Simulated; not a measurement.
## Geometry relaxation of Zn8H2CS8O (part 1 of 5)

- system: Zn8H2CS8O (slab, 20 atoms in the cell)
- method: DFT PBE+D3(BJ), scalar-relativistic, plane waves, PAW, no spin polarisation

The structure derives from an entry of the Crystallography Open Database. The input holds or restrains some coordinates. Forces given for the steps count only the free coordinates. It belongs to a series of runs on one base structure; here: 1 CH2O a cell, inverted, over a bridge S-S site.

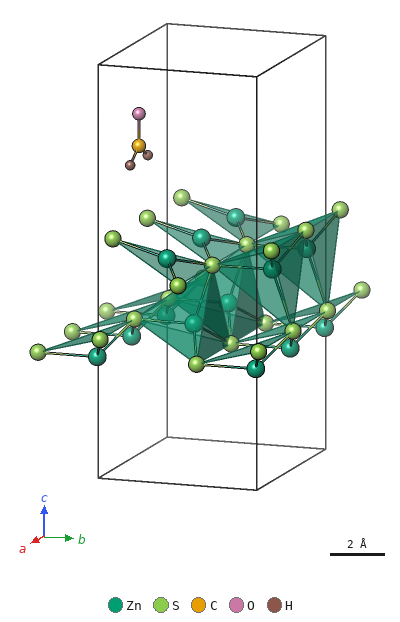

*The structure as given in the input (polyhedral view of the cell of the calculation, with the vacuum cut short, seen slightly off an axis; polyhedra are completed across the faces of the cell). An atom can appear more than once, as a periodic image.*

The input
```yaml
crystal:
  lattice:
    - [7.5878855749, 0.0, 0.0]
    - [0.0, 6.2354893644, 0.0]
    - [0.0, 0.0, 24.1425677793]
  atoms:
    - { symbol: Zn, position: [0.5, 0.9943873706, 0.3313649183] }
    - { symbol: Zn, position: [0.0, 0.9943873706, 0.3313649183] }
    - { symbol: S, position: [0.5, 0.6206126294, 0.3313649183] }
    - { symbol: S, position: [0.0, 0.6206126294, 0.3313649183] }
    - { symbol: Zn, position: [0.75, 0.4943873706, 0.3767294775] }
    - { symbol: Zn, position: [0.25, 0.4943873706, 0.3767294775] }
    - { symbol: S, position: [0.75, 0.1206126294, 0.3767294775] }
    - { symbol: S, position: [0.25, 0.1206126294, 0.3767294775] }
    - { symbol: Zn, position: [0.75, 0.9895385237, 0.4714886926] }
    - { symbol: Zn, position: [0.25, 0.9895385237, 0.4714886926] }
    - { symbol: S, position: [0.75, 0.6119560695, 0.4706378885] }
    - { symbol: S, position: [0.25, 0.6119560695, 0.4706378885] }
    - { symbol: Zn, position: [0.0, 0.4341862197, 0.4938881784] }
    - { symbol: Zn, position: [0.5, 0.4341862197, 0.4938881784] }
    - { symbol: S, position: [0.0, 0.092771514, 0.5184507761] }
    - { symbol: S, position: [0.5, 0.092771514, 0.5184507761] }
    - { symbol: C, position: [0.6262433762, 0.0946331458, 0.6403185089] }
    - { symbol: O, position: [0.6262433762, 0.0946331458, 0.6908309487] }
    - { symbol: H, position: [0.5024867523, 0.0964947775, 0.6178602516] }
    - { symbol: H, position: [0.75, 0.092771514, 0.6178602516] }
basis:
  ecutwfc: 420
kpoints:
  mp_grid: { grid: [2, 3, 1] }
hamiltonian:
  xc: pbe
  dispersion: d3bj
scf:
  occupations: { method: gaussian, width: 0.05 }
output:
  forces: true
  eigenvalues: true
  write_density: true
  write_potential: true
  elf: true
  volumetric_format: npy
relax:
  adjacent_minimum: "off"
  f_tol: 0.04
  max_steps: 100
  constraints: [{ sites: [0, 1, 2, 3, 4, 5, 6, 7] }]
efield:
  axis: 3
  dipole_correction: true
  ramp_width: 0.04
```

Launch command:
```bash
dft run input.yaml --threads 4 --pin off --max-ram 10240MiB --backend cpu --events-out ev --progress --plain --runs-dir out
```

Log
```
Engine: dft, aarch64-unknown-linux-gnu
Pseudopotentials: kind: paw
Pseudopotential: Zn, paw, valence charge 12, recommended cutoff 420 eV (normal), Zn.paw
Pseudopotential: S, paw, valence charge 6, recommended cutoff 420 eV (normal), S.paw
Pseudopotential: C, paw, valence charge 4, recommended cutoff 420 eV (normal), C.paw
Pseudopotential: O, paw, valence charge 6, recommended cutoff 420 eV (normal), O.paw
Pseudopotential: H, paw, valence charge 1, recommended cutoff 420 eV (normal), H.paw
Functional definition: PBE
  parameter kappa = 0.804
  parameter beta = 0.06672455060314922
  exchange = pbe_x(kappa = kappa, mu = beta*pi^2/3)
  correlation = pbe_c(beta = beta)
Crystal: 20 atoms, lattice volume = 1142.286 Å³
Basis set: ecut = 420 eV, 22425 PW (Γ), exchange–correlation on 108×90×324 points (8 copies of the dense FFT grid, shifted against one another)
Bands: 98, of which v1, the nominal top of the filled ones, is band 78 counted from 1 (77 counted from 0)
Symmetry: 1 space group operations
Space group: P1 (ITA 1), of the structure as read, at distance tolerance 1.0e-4 Å
k-points: 4 of 6 (time reversal used)
Non-local potential: Zn, projectors of the file, l = 0: 2, l = 1: 2, l = 2: 3, l = 3: 1
Non-local potential: S, projectors of the file, l = 0: 2, l = 1: 2, l = 2: 2
Non-local potential: C, projectors of the file, l = 0: 2, l = 1: 2, l = 2: 1
Non-local potential: O, projectors of the file, l = 0: 2, l = 1: 2, l = 2: 1
Non-local potential: H, projectors of the file, l = 0: 2, l = 1: 1
PAW form: soft (Blöchl's): semilocal exchange-correlation on the pseudo side does not see the compensation charge
PAW one-centre angular grid: Zn, 590 points (default); XC on 64 Gauss nodes
PAW one-centre angular grid: S, 110 points (default); XC on 64 Gauss nodes
PAW one-centre angular grid: C, 110 points (default); XC on 64 Gauss nodes
PAW one-centre angular grid: O, 110 points (default); XC on 64 Gauss nodes
PAW one-centre angular grid: H, 110 points (default); XC on 64 Gauss nodes
Initial density: superposition of atomic densities (neutral atoms: chi_scale 0, normalization atom), corrected by the library's trained network
Initial wavefunctions: pseudopotential atomic-orbital guess
Functional: x = pbe(κ = 0.804, μ = 0.2195149727645171), c = pbe(β = 0.06672455060314922)
SCF iter   1: F=—  HF=-34630.894647 eV  |F-HF|=—  |Δ(HF+E_count)|=         —  Δρ=2.60e-3  dr2=1.96e-1  ethr=1.77e-3  p=-0.241 e·Å  D=-3.82e-2 V/Å  ΔV_dip=0.92 eV  dr2_dipole=8.43e-2  V_vac-E_F(+/−)=5.43/4.51 eV  ⟨swp⟩=9.2  Hψ=1984  notcnv=0  defer=29
efield: sawtooth ramp at fractional position 0.9911 (placed from the atoms, in the widest stretch of the axis that holds none; the zero of the levels goes with the place), width 0.0400; the density the first Hamiltonian is built on has a dipole p = -0.241 e·Å; the dipole correction subtracts the counter field D = -3.82e-2 V/Å, which shifts the + side's vacuum level by +0.92 eV against the − side's; the planar-averaged density in the ramp window peaks in size at 5.0e-6 e/Å³
preconditioner: auto → Resta (q_TF=auto, 1.958 Å⁻¹)  ε∞=2.7  [insulator: Δε(μ)=1.624 eV  Ē_g=10.453 eV  σ=0.050 eV  W_gap=1.00  n_scr=140 (ndim 8)  ℏωp=13.7 eV  f_vac=0.650  D(μ)=0.00/eV (n_scr^D=0)  ε∞_Penn≈2.7  vacuum switching on, ρ_ref=7.9e-3 e/Å³]
SCF iter   2: F=—  HF=-34630.840037 eV  |F-HF|=—  |Δ(HF+E_count)|=   5.46e-2  Δρ=2.26e-3  dr2=5.66e-2  ethr=1.26e-4  p=-0.520 e·Å  D=-8.24e-2 V/Å  ΔV_dip=1.99 eV  dr2_dipole=7.42e-4  V_vac-E_F(+/−)=6.17/4.18 eV  ⟨swp⟩=3.0  Hψ=836  notcnv=0  defer=46
SCF iter   3: F=—  HF=-34630.830135 eV  |F-HF|=—  |Δ(HF+E_count)|=   9.90e-3  Δρ=7.88e-4  dr2=9.08e-3  ethr=3.63e-5  p=-0.515 e·Å  D=-8.16e-2 V/Å  ΔV_dip=1.97 eV  dr2_dipole=1.18e-3  V_vac-E_F(+/−)=6.21/4.24 eV  ⟨swp⟩=2.0  Hψ=761  notcnv=0  defer=46
SCF iter   4: F=—  HF=-34630.829499 eV  |F-HF|=—  |Δ(HF+E_count)|=   6.36e-4  Δρ=5.65e-4  dr2=3.43e-3  ethr=5.82e-6  p=-0.561 e·Å  D=-8.88e-2 V/Å  ΔV_dip=2.14 eV  dr2_dipole=1.86e-4  V_vac-E_F(+/−)=6.29/4.14 eV  ⟨swp⟩=3.0  Hψ=690  notcnv=0  defer=46
SCF iter   5: F=—  HF=-34630.829173 eV  |F-HF|=—  |Δ(HF+E_count)|=   3.27e-4  Δρ=1.16e-4  dr2=1.75e-4  ethr=2.20e-6  p=-0.582 e·Å  D=-9.21e-2 V/Å  ΔV_dip=2.22 eV  dr2_dipole=2.23e-6  V_vac-E_F(+/−)=6.33/4.11 eV  ⟨swp⟩=2.0  Hψ=764  notcnv=0  defer=46
SCF iter   6: F=-34630.829252 eV  HF=-34630.829251 eV  |F-HF|=1.66e-6  |Δ(HF+E_count)|=   7.80e-5  Δρ=3.73e-5  dr2=1.84e-5  ethr=2.56e-8  p=-0.582 e·Å  D=-9.23e-2 V/Å  ΔV_dip=2.23 eV  dr2_dipole=4.75e-7  V_vac-E_F(+/−)=6.33/4.11 eV  ⟨swp⟩=25.2  Hψ=4833  notcnv=0
SCF 1 converged in 6 iterations: F = -34630.829252 eV  dr2 = 1.84e-5
  greatest PAW one-centre occupation: 0.985 electrons in one spin orbital (limit 2), on the Zn atom at site 0 (counted from 0), in its partial waves of l = 2
relax step   1: F+E_penalty+E_count = -34630.82925233 eV  Δ(F+E_penalty+E_count) = +0.000e0 eV  max|allowed force component| = 2.351e0 eV/Å  Δτ_max = 0.0000 Å  (6 SCF iters, dr2 threshold 4.00e-5 eV, accepted)
Initial density: handed on by an earlier stage of this run
Initial wavefunctions: those handed on with the density
iter 1 solved again at ethr=1.91e-4 eV; its pass at ethr=3.10e-3 eV (dr2=2.98e-1 eV) is discarded
SCF iter   1: F=—  HF=-34630.978313 eV  |F-HF|=—  |Δ(HF+E_count)|=         —  Δρ=9.82e-3  dr2=3.01e-1  ethr=1.91e-4  p=-0.582 e·Å  D=-9.23e-2 V/Å  ΔV_dip=2.23 eV  dr2_dipole=7.72e-5  V_vac-E_F(+/−)=6.33/4.11 eV  ⟨swp⟩=2.0  Hψ=1680  notcnv=0  defer=45
efield: sawtooth ramp at fractional position 0.9911 (handed on by an earlier solve), width 0.0400; the density the first Hamiltonian is built on has a dipole p = -0.582 e·Å; the dipole correction subtracts the counter field D = -9.23e-2 V/Å, which shifts the + side's vacuum level by +2.23 eV against the − side's; the planar-averaged density in the ramp window peaks in size at 3.4e-6 e/Å³
preconditioner: auto → Resta (q_TF=auto, 1.958 Å⁻¹)  ε∞=2.7  [insulator: Δε(μ)=1.206 eV  Ē_g=10.467 eV  σ=0.050 eV  W_gap=1.00  n_scr=140 (ndim 8)  ℏωp=13.7 eV  f_vac=0.650  D(μ)=0.00/eV (n_scr^D=0)  ε∞_Penn≈2.7  vacuum switching on, ρ_ref=7.9e-3 e/Å³]
SCF iter   2: F=—  HF=-34630.962674 eV  |F-HF|=—  |Δ(HF+E_count)|=   1.56e-2  Δρ=5.07e-3  dr2=7.60e-2  ethr=1.91e-4  p=-0.600 e·Å  D=-9.51e-2 V/Å  ΔV_dip=2.30 eV  dr2_dipole=1.11e-4  V_vac-E_F(+/−)=6.37/4.08 eV  ⟨swp⟩=2.0  Hψ=648  notcnv=0  defer=45
SCF iter   3: F=—  HF=-34630.973755 eV  |F-HF|=—  |Δ(HF+E_count)|=   1.11e-2  Δρ=2.34e-3  dr2=5.74e-2  ethr=4.87e-5  p=-0.559 e·Å  D=-8.86e-2 V/Å  ΔV_dip=2.14 eV  dr2_dipole=1.14e-3  V_vac-E_F(+/−)=6.37/4.23 eV  ⟨swp⟩=3.0  Hψ=687  notcnv=0  defer=45
SCF iter   4: F=—  HF=-34630.961890 eV  |F-HF|=—  |Δ(HF+E_count)|=   1.19e-2  Δρ=1.78e-4  dr2=2.62e-4  ethr=3.68e-5  p=-0.586 e·Å  D=-9.28e-2 V/Å  ΔV_dip=2.24 eV  dr2_dipole=5.41e-6  V_vac-E_F(+/−)=6.37/4.13 eV  ⟨swp⟩=3.0  Hψ=796  notcnv=0  defer=47
SCF iter   5: F=-34630.961957 eV  HF=-34630.961951 eV  |F-HF|=5.64e-6  |Δ(HF+E_count)|=   6.11e-5  Δρ=6.01e-5  dr2=3.23e-5  ethr=6.41e-8  p=-0.581 e·Å  D=-9.20e-2 V/Å  ΔV_dip=2.22 eV  dr2_dipole=6.19e-7  V_vac-E_F(+/−)=6.36/4.14 eV  ⟨swp⟩=20.5  Hψ=4379  notcnv=0
SCF 2 converged in 5 iterations: F = -34630.961957 eV  dr2 = 3.23e-5
[... from here on the iterations of each SCF are left out, up to the last one ...]
relax step   2: F+E_penalty+E_count = -34630.96195705 eV  Δ(F+E_penalty+E_count) = -1.327e-1 eV  max|allowed force component| = 1.208e0 eV/Å  Δτ_max = 0.1958 Å  (5 SCF iters, dr2 threshold 1.00e-4 eV, accepted)
[... from here on the SCF iterations and repeated set-up lines of each step are left out, up to the last step ...]
SCF 3 converged in 6 iterations: F = -34630.643298 eV  dr2 = 4.68e-6
relax step   3: F+E_penalty+E_count = -34630.64329809 eV  Δ(F+E_penalty+E_count) = +3.187e-1 eV  max|allowed force component| = 3.369e0 eV/Å  Δτ_max = 0.1943 Å  (6 SCF iters, dr2 threshold 9.12e-5 eV, rejected (line search))
SCF 4 converged in 8 iterations: F = -34630.982408 eV  dr2 = 3.87e-8
relax step   4: F+E_penalty+E_count = -34630.98240789 eV  Δ(F+E_penalty+E_count) = -2.045e-2 eV  max|allowed force component| = 8.604e-1 eV/Å  Δτ_max = 0.0971 Å  (8 SCF iters, accepted)
SCF 5 converged in 5 iterations: F = -34630.995030 eV  dr2 = 9.41e-6
relax step   5: F+E_penalty+E_count = -34630.99503039 eV  Δ(F+E_penalty+E_count) = -1.262e-2 eV  max|allowed force component| = 6.887e-1 eV/Å  Δτ_max = 0.1000 Å  (5 SCF iters, dr2 threshold 1.00e-4 eV, accepted)
SCF 6 converged in 5 iterations: F = -34631.008863 eV  dr2 = 1.63e-5
relax step   6: F+E_penalty+E_count = -34631.00886299 eV  Δ(F+E_penalty+E_count) = -1.383e-2 eV  max|allowed force component| = 3.814e-1 eV/Å  Δτ_max = 0.1500 Å  (5 SCF iters, dr2 threshold 1.00e-4 eV, accepted)
SCF 7 converged in 6 iterations: F = -34631.007432 eV  dr2 = 3.97e-6
relax step   7: F+E_penalty+E_count = -34631.00743217 eV  Δ(F+E_penalty+E_count) = +1.431e-3 eV  max|allowed force component| = 6.123e-1 eV/Å  Δτ_max = 0.1927 Å  (6 SCF iters, dr2 threshold 4.46e-5 eV, rejected (line search))
SCF 8 converged in 8 iterations: F = -34631.013717 eV  dr2 = 4.45e-8
relax step   8: F+E_penalty+E_count = -34631.01371746 eV  Δ(F+E_penalty+E_count) = -4.854e-3 eV  max|allowed force component| = 2.539e-1 eV/Å  Δτ_max = 0.0941 Å  (8 SCF iters, accepted)
SCF 9 converged in 5 iterations: F = -34630.959754 eV  dr2 = 2.57e-6
relax step   9: F+E_penalty+E_count = -34630.95975400 eV  Δ(F+E_penalty+E_count) = +5.396e-2 eV  max|allowed force component| = 1.331e0 eV/Å  Δτ_max = 0.0981 Å  (5 SCF iters, dr2 threshold 1.98e-5 eV, rejected (line search))
SCF 10 converged in 7 iterations: F = -34631.016134 eV  dr2 = 4.02e-8
relax step  10: F+E_penalty+E_count = -34631.01613375 eV  Δ(F+E_penalty+E_count) = -2.416e-3 eV  max|allowed force component| = 1.153e-1 eV/Å  Δτ_max = 0.0491 Å  (7 SCF iters, accepted)
SCF 11 converged in 6 iterations: F = -34631.017949 eV  dr2 = 5.72e-7
relax step  11: F+E_penalty+E_count = -34631.01794932 eV  Δ(F+E_penalty+E_count) = -1.816e-3 eV  max|allowed force component| = 1.027e-1 eV/Å  Δτ_max = 0.0481 Å  (6 SCF iters, dr2 threshold 2.74e-6 eV, accepted)
SCF 12 converged in 6 iterations: F = -34631.020268 eV  dr2 = 1.96e-6
relax step  12: F+E_penalty+E_count = -34631.02026837 eV  Δ(F+E_penalty+E_count) = -2.319e-3 eV  max|allowed force component| = 1.275e-1 eV/Å  Δτ_max = 0.0730 Å  (6 SCF iters, dr2 threshold 2.18e-6 eV, accepted)
SCF 13 converged in 6 iterations: F = -34631.022791 eV  dr2 = 5.68e-6
relax step  13: F+E_penalty+E_count = -34631.02279137 eV  Δ(F+E_penalty+E_count) = -2.523e-3 eV  max|allowed force component| = 2.376e-1 eV/Å  Δτ_max = 0.1095 Å  (6 SCF iters, dr2 threshold 1.29e-5 eV, accepted)
SCF 14 converged in 5 iterations: F = -34631.024509 eV  dr2 = 2.14e-5
relax step  14: F+E_penalty+E_count = -34631.02450924 eV  Δ(F+E_penalty+E_count) = -1.718e-3 eV  max|allowed force component| = 2.913e-1 eV/Å  Δτ_max = 0.0858 Å  (5 SCF iters, dr2 threshold 5.65e-5 eV, accepted)
SCF 15 converged in 4 iterations: F = -34631.025944 eV  dr2 = 4.71e-5
relax step  15: F+E_penalty+E_count = -34631.02594356 eV  Δ(F+E_penalty+E_count) = -1.434e-3 eV  max|allowed force component| = 2.279e-1 eV/Å  Δτ_max = 0.0239 Å  (4 SCF iters, dr2 threshold 8.49e-5 eV, accepted)
SCF 16 converged in 6 iterations: F = -34631.032761 eV  dr2 = 2.11e-6
relax step  16: F+E_penalty+E_count = -34631.03276097 eV  Δ(F+E_penalty+E_count) = -6.817e-3 eV  max|allowed force component| = 1.508e-1 eV/Å  Δτ_max = 0.1151 Å  (6 SCF iters, dr2 threshold 3.18e-5 eV, accepted)
SCF 17 converged in 8 iterations: F = -34631.039255 eV  dr2 = 3.37e-8
relax step  17: F+E_penalty+E_count = -34631.03925544 eV  Δ(F+E_penalty+E_count) = -6.494e-3 eV  max|allowed force component| = 1.585e-1 eV/Å  Δτ_max = 0.1173 Å  (8 SCF iters, dr2 threshold 9.95e-6 eV, accepted)
SCF 18 converged in 6 iterations: F = -34631.041855 eV  dr2 = 1.50e-6
relax step  18: F+E_penalty+E_count = -34631.04185548 eV  Δ(F+E_penalty+E_count) = -2.600e-3 eV  max|allowed force component| = 2.580e-1 eV/Å  Δτ_max = 0.0465 Å  (6 SCF iters, dr2 threshold 1.10e-5 eV, accepted)
SCF 19 converged in 4 iterations: F = -34631.041085 eV  dr2 = 2.74e-5
relax step  19: F+E_penalty+E_count = -34631.04108529 eV  Δ(F+E_penalty+E_count) = +7.702e-4 eV  max|allowed force component| = 2.418e-1 eV/Å  Δτ_max = 0.0311 Å  (4 SCF iters, dr2 threshold 6.66e-5 eV, rejected (line search))
SCF 20 converged in 7 iterations: F = -34631.043720 eV  dr2 = 2.73e-8
relax step  20: F+E_penalty+E_count = -34631.04371983 eV  Δ(F+E_penalty+E_count) = -1.864e-3 eV  max|allowed force component| = 3.982e-2 eV/Å  Δτ_max = 0.0152 Å  (7 SCF iters, accepted)
SCF 21 converged in 8 iterations: F = -34631.005322 eV  dr2 = 1.49e-8
relax step  21: F+E_penalty+E_count = -34631.00532238 eV  Δ(F+E_penalty+E_count) = +3.840e-2 eV  max|allowed force component| = 8.262e-1 eV/Å  Δτ_max = 0.0987 Å  (8 SCF iters, rejected (line search))
SCF 22 converged in 7 iterations: F = -34631.046911 eV  dr2 = 7.34e-8
relax step  22: F+E_penalty+E_count = -34631.04691083 eV  Δ(F+E_penalty+E_count) = -3.191e-3 eV  max|allowed force component| = 1.486e-1 eV/Å  Δτ_max = 0.0482 Å  (7 SCF iters, accepted)
SCF 23 converged in 7 iterations: F = -34631.050269 eV  dr2 = 1.14e-8
relax step  23: F+E_penalty+E_count = -34631.05026919 eV  Δ(F+E_penalty+E_count) = -3.358e-3 eV  max|allowed force component| = 1.280e-1 eV/Å  Δτ_max = 0.0488 Å  (7 SCF iters, accepted)
SCF 24 converged in 6 iterations: F = -34631.055455 eV  dr2 = 9.52e-7
relax step  24: F+E_penalty+E_count = -34631.05545486 eV  Δ(F+E_penalty+E_count) = -5.186e-3 eV  max|allowed force component| = 1.161e-1 eV/Å  Δτ_max = 0.0731 Å  (6 SCF iters, dr2 threshold 1.22e-5 eV, accepted)
SCF 25 converged in 6 iterations: F = -34631.062344 eV  dr2 = 4.58e-6
relax step  25: F+E_penalty+E_count = -34631.06234372 eV  Δ(F+E_penalty+E_count) = -6.889e-3 eV  max|allowed force component| = 2.251e-1 eV/Å  Δτ_max = 0.1100 Å  (6 SCF iters, dr2 threshold 1.00e-5 eV, accepted)
SCF 26 converged in 6 iterations: F = -34631.072976 eV  dr2 = 6.12e-6
relax step  26: F+E_penalty+E_count = -34631.07297570 eV  Δ(F+E_penalty+E_count) = -1.063e-2 eV  max|allowed force component| = 6.398e-2 eV/Å  Δτ_max = 0.1043 Å  (6 SCF iters, dr2 threshold 4.17e-5 eV, accepted)
SCF 27 converged in 8 iterations: F = -34631.067128 eV  dr2 = 6.19e-8
relax step  27: F+E_penalty+E_count = -34631.06712792 eV  Δ(F+E_penalty+E_count) = +5.848e-3 eV  max|allowed force component| = 6.823e-1 eV/Å  Δτ_max = 0.1962 Å  (8 SCF iters, rejected (line search))
SCF 28 converged in 9 iterations: F = -34631.081321 eV  dr2 = 1.31e-9
relax step  28: F+E_penalty+E_count = -34631.08132076 eV  Δ(F+E_penalty+E_count) = -8.345e-3 eV  max|allowed force component| = 8.739e-2 eV/Å  Δτ_max = 0.0981 Å  (9 SCF iters, accepted)
SCF 29 converged in 8 iterations: F = -34631.087638 eV  dr2 = 1.93e-8
relax step  29: F+E_penalty+E_count = -34631.08763806 eV  Δ(F+E_penalty+E_count) = -6.317e-3 eV  max|allowed force component| = 2.725e-1 eV/Å  Δτ_max = 0.0984 Å  (8 SCF iters, accepted)
SCF 30 converged in 5 iterations: F = -34631.097556 eV  dr2 = 3.72e-5
```

Run time: the PBE+D3(BJ) relaxation behind this (20 atoms in its input) took 30 min of wall time on 4 threads of Arm Neoverse V1, with a peak memory of 2.1 GiB. The host was shared, and the program was a development build.
